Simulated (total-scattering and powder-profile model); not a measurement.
# Lines and peaks in the powder pattern of NaBi

NaBi (space group P4/mmm, No. 123); a = 3.405 Å and c = 4.867 Å (computed by DFT). The scan is simulated, not measured: kinematic lines for Mo Kα₁ and Kα₂ radiation, an instrument's peak width, crystallites of 40 nm and a microstrain of 0.1 %, a background and counting noise; each point is the mean of five steps.

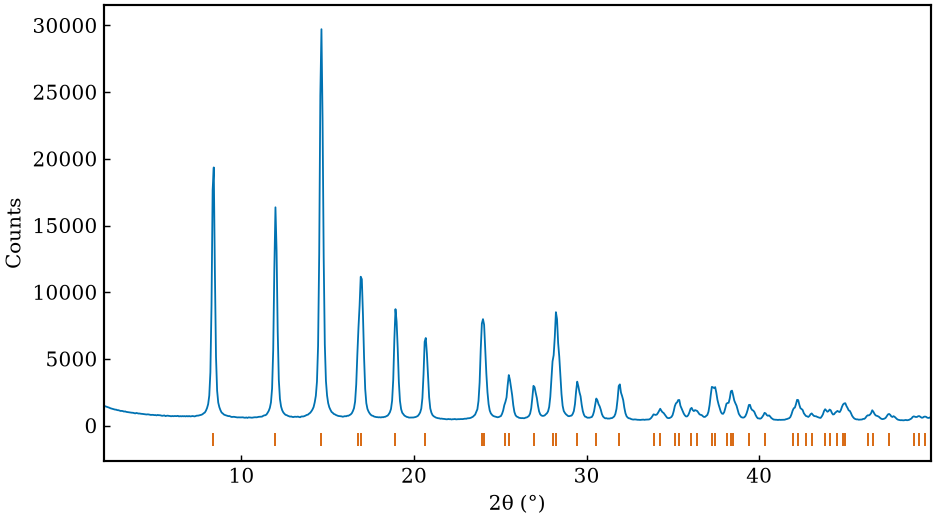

The ticks mark the lines that reach 0.4 % of the strongest. Of the 33 that reach 3 % of the strongest, 25 form maxima of their own and eight merge with neighbours. The highest peak, at 14.62°, is (101) with d = 2.790 Å. Kα₂ sets a second peak of half the height beside each line, 0.27° higher for (312) at 42.2°, where a line is 0.24° wide.
